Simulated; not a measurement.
# Formation energy and levels of the hydrogen interstitial H_i (6-fold void) in BaLiF3 (Pm-3m), part 2 of 2

Charge states of H_i (6-fold void) in BaLiF3 (Pm-3m), set against the band edges. Model: a cell of 80 host atoms with 1 H put in.

Place-levels on PBEsol runs: charge-transition levels and formation energies with image-charge correction and potential alignment at the atomic sites.

So far: Set-up; What was run first; place-levels, PBEsol.

**3. place-levels, PBEsol (continued)**

Levels between the charges placed, in eV above the valence top:

```csv
,gap (eV),(+1/0),(0/−1)
PBEsol,6.62,5.72,4.28
```

Corrections by state:

```csv
charge,moment (μB),image terms and alignment (eV),band filling (eV),ε used,"over the lowest of its charge, as the program ranks them, band filling apart (eV)"
+1,0.0,0.160,-,15.66,0.000
0,1.0,0.000,-,-,0.000
−1,0.0,0.175,-,15.66,0.000
```

From the program's caveats on the states, each cut to its opening words:

- charge +1, −1: how wide its charge is, is not read beside other atoms or cores, and a band state would take no correction
- charge +1, −1: its displacements don't fall off away from the defect: farther atoms stand 0.018 Å off the host's places

Chemical potentials of the elements' reference phases, run alike. Formation energy by charge state (elemental references; gap 6.62 eV):

```csv
charge,at valence top (eV),at conduction bottom (eV),correction included (eV)
+1,-2.46,4.16,0.16
0,3.25,3.25,0.00
−1,7.53,0.92,0.18
```

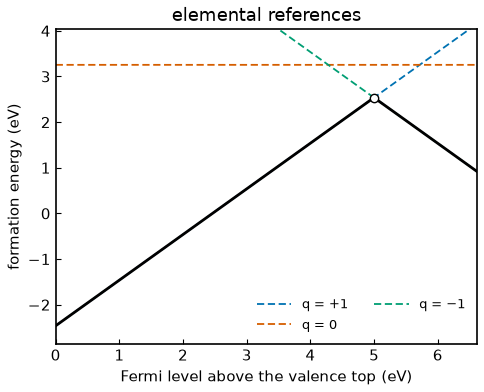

Formation energy against Fermi level; the thick line follows the lowest charge state and circles mark the transition levels.

Charge transition levels, in eV, zero at the valence-band top of the host:

```csv
,conduction bottom,valence top
H_i (6-fold void),6.62,0.00
```

```csv
,level,energy (eV)
H_i (6-fold void),(+1/−1),5.00
```

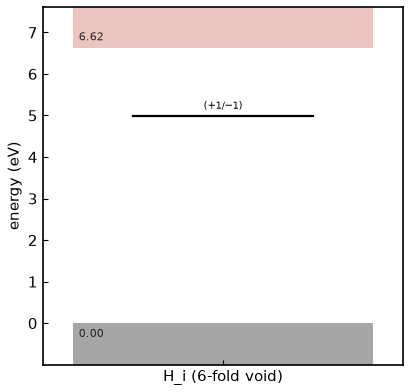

Charge transition levels. Shaded: valence and conduction bands.

**4. The same at the relaxations' own k-points**

The relaxations' own energies give the levels at their sampling, for comparison.

levels.relax_mesh.yaml is levels.point.yaml with these lines changed:

```diff
-  run: host.point.run
-states: [qm1.point.run, q0_M1.point.run, qp1.point.run]
-geometry_from:
-  qm1.point.run: qm1.relax.run
-  q0_M1.point.run: q0_M1.relax.run
-  qp1.point.run: qp1.relax.run
+  run: host.relax.run
+states: [qm1.relax.run, q0_M1.relax.run, qp1.relax.run]
```

Started as:

```sh
$ dft place-levels levels.relax_mesh.yaml -- --threads 4 --pin off --max-ram 6594MiB
```

Numbers of over 12 decimals in the logs are rounded to 6 here.

What it wrote:

```text
[...]
formation energy of charge +1: -2.473 eV with the Fermi level at the valence edge
formation energy of charge 0: +3.223 eV with the Fermi level at the valence edge
formation energy of charge -1: +7.416 eV with the Fermi level at the valence edge
[...]
[... the lines on each state left out ...]
```

Levels between neighbouring charges, in eV above the valence top:

```csv
,gap (eV),(+1/0),(0/−1)
the zone centre alone,6.59,5.70,4.19
a 2×2×2 shifted mesh,6.62,5.72,4.28
```

Going from the zone centre alone to a 2×2×2 shifted mesh moves the levels that carry no band-filling term by up to 0.09 eV and formation energies against the elements by up to 0.12 eV.

**5. Another choice**

The levels are placed again with one choice changed, to see how much they rest on it.

levels.try0.yaml is levels.point.yaml with these lines changed:

```diff
+epsilon: 1.0001
+static_epsilon: 1.0001
```

Started as:

```sh
$ dft place-levels levels.try0.yaml -- --threads 4 --pin off --max-ram 6594MiB
```

What it wrote:

```text
(+1/0) 4.443 eV above the valence edge, 2.174 eV under the conduction edge
(0/-1) 5.554 eV above the valence edge, 1.063 eV under the conduction edge
formation energy of charge +1: -1.188 eV with the Fermi level at the valence edge
formation energy of charge 0: +3.255 eV with the Fermi level at the valence edge
formation energy of charge -1: +8.808 eV with the Fermi level at the valence edge
[...]
[... the lines on each state left out ...]
```

The change: no screening of the image charge.

Levels in eV above the valence top; the changed ones are not the defect's:

```csv
,gap (eV),(+1/0),(0/−1)
changed,6.62,4.44,5.55
as set up,6.62,5.72,4.28
```

The largest shift is 1.27 eV.

**6. Another choice**

A choice is tested by changing it alone.

levels.try1.yaml is levels.point.yaml with these lines changed:

```diff
+epsilon: 500.0
+static_epsilon: 500.0
```

Started as:

```sh
$ dft place-levels levels.try1.yaml -- --threads 4 --pin off --max-ram 6594MiB
```

What it wrote:

```text
[...]
formation energy of charge +1: -2.546 eV with the Fermi level at the valence edge
formation energy of charge 0: +3.255 eV with the Fermi level at the valence edge
formation energy of charge -1: +7.450 eV with the Fermi level at the valence edge
[...]
[... the lines on each state left out ...]
```

The change: a very large dielectric constant, which removes the point-charge term and changes the alignment.

Levels in eV above the valence top; the changed ones are not the defect's:

```csv
,gap (eV),(+1/0),(0/−1)
changed,6.62,5.80,4.20
as set up,6.62,5.72,4.28
```

The largest shift is 0.08 eV.

**7. Summary of results**

* gap of the host: 6.62 eV (PBEsol)
* level (plus 1/0): 5.72 eV above the valence top, not a change between lowest states
* level (0/minus 1): 4.28 eV above the valence top, not a change between lowest states
* level (plus 1/minus 1): 5.00 eV above the valence top
* lowest of the charges placed, just above the valence top (0.02 eV): +1
* lowest of the charges placed, just below the conduction bottom (0.02 eV): −1
* lowest formation energy at mid-gap of the charges run, elemental references: 0.85 eV

In words: Of the charges placed (−1, 0 and +1), the lowest changes at 5.00 eV (+1/−1) above the valence top, in a gap of 6.62 eV. (+1/−1) passes over charge 0, which lies 0.72 eV above the two there; a lower structure or spin state of it, if missed, would change that. Charges above +1 and below −1 were not placed, so these runs say nothing of levels that involve them. States placed: +1 at 0 μB; 0 at 1 μB; −1 at 0 μB. Other spin states or structures, where not listed, weren't placed. At charge +1 the atom put in ends up to 1.3 Å from its starting place, so the name tells the start alone and the levels can join different sites. H is taken at its element; compounds, which aren't counted here, bound the chemical potentials and would shift these formation energies. Going from the zone centre alone to a 2×2×2 shifted mesh moves the levels that carry no band-filling term by up to 0.09 eV and formation energies against the elements by up to 0.12 eV. Limits: PBEsol makes the gap too small and tends to spread out bound carriers; where a gas molecule sets a chemical potential or the host's formation energy, its binding is uncorrected; spin–orbit coupling, which can matter with heavy atoms, is left out.

Measured cost of this study's runs, whether or not they are used above, all on 4 threads of Intel Xeon Platinum 8488C (Sapphire Rapids), shared host:

| run | level | formula | atoms | charge | k-mesh | cutoff | runs | wall time |
| --- | --- | --- | --- | --- | --- | --- | --- | --- |
| cell relaxation | PBEsol | BaLiF3 | 5 | 0 | 7×7×7 | 420 eV | 1 | 2 s |
| DFPT phonons | PBEsol | BaLiF3 | 5 | 0 | 6×6×6 | 420 eV | 1 | 14 s |
| relaxation of atoms | PBEsol | Ba16Li16HF48 | 81 | -1 | 1×1×1 | 420 eV | 1 | 48 s |
| relaxation of atoms | PBEsol, spin-polarised | Ba16Li16HF48 | 81 | 0 | 1×1×1 | 420 eV | 1 | 96 s |
| relaxation of atoms | PBEsol | Ba16Li16HF48 | 81 | +1 | 1×1×1 | 420 eV | 1 | 51 s |
| SCF | PBEsol | BaLiF3 | 10 in the unit cell | 0 | 1×1×1 | 420 eV | 1 | 8.8 s |
| SCF, from a saved state | PBEsol | Ba16Li16HF48 | 81 | -1 | 2×2×2 | 420 eV | 1 | 65 s |
| SCF and fields at the nuclei, from a saved state | PBEsol, spin-polarised | Ba16Li16HF48 | 81 | 0 | 2×2×2 | 420 eV | 1 | 2.5 min |
| SCF, from a saved state | PBEsol | Ba16Li16HF48 | 81 | +1 | 2×2×2 | 420 eV | 1 | 63 s |
| SCF | PBEsol | BaLiF3 | 80 | 0 | 2×2×2 | 420 eV | 1 | 16 s |
| place-levels (post-processing) | PBEsol | Ba16Li16HF48 | 81 | 0 | – | – | 2 | 3.7 to 6.9 s each |
| place-levels (post-processing) (altered settings) | PBEsol | Ba16Li16HF48 | 81 | 0 | – | – | 2 | 0.48 to 0.5 s each |

Each time is that of one step. Some steps read the files of earlier runs, which need not all be listed here.

[Logs are printed without paths, hosts, clocks, repeated set-up lines and the standing remarks that a program may print on its own settings, such as how far it seeks lower states.]

[Hosts, paths, dates, database ids (printed as entryN), source tags and the programs' standing remarks are cut or masked in the printed files.]

[Where a table of states has a column of steps, it counts the stored structures, which are thinned; the runs took as many ionic steps or more.]

[A defect's name tells the site on which it was built; relaxed atoms can leave that site.]

[For some hosts the program warned that the k-mesh of the response run may be too coarse for force constants and the static dielectric constant; such warnings are not shown here.]
